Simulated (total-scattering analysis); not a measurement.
# The surroundings of an atom in liquid RbBr

Liquid RbBr at 1400 K, in a periodic box of 600 atoms; classical molecular dynamics, Lennard-Jones and Coulomb ion parameters for SPC/E (Joung and Cheatham, J. Phys. Chem. B 112, 9020 (2008)), full charges. The density is 2.06 g/cm³. All curves are averages over 8.4 ps. How it was made: 600 atoms placed at random at 2.89 g/cm³, melted at 1800 K for 8 ps, cooled at 100 K/ps. Whether it lies above its melting point isn't tested.

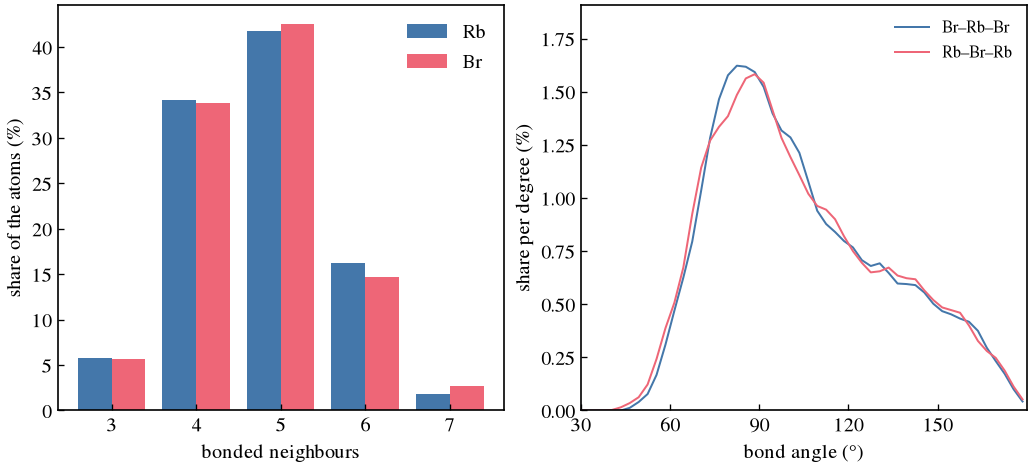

Two atoms count as bonded up to 5.02 Å for Rb–Br, the first minimum of their pair function; no other pairs are counted. 42 % of the Rb atoms have five neighbours (4.73 on average). 42 % of the Br atoms have five neighbours (4.73 on average). The Br–Rb–Br angle spreads widely and is most common between 76° and 98°. The Rb–Br–Rb angle spreads widely and is most common between 74° and 98°.

Unless a measurement is named, the values are calculated.

Run time: 18 s on 1 thread of Intel Xeon 6975P-C (Granite Rapids), shared host (LAMMPS, dynamics of 14150 steps in all, RbBr, 600 atoms).
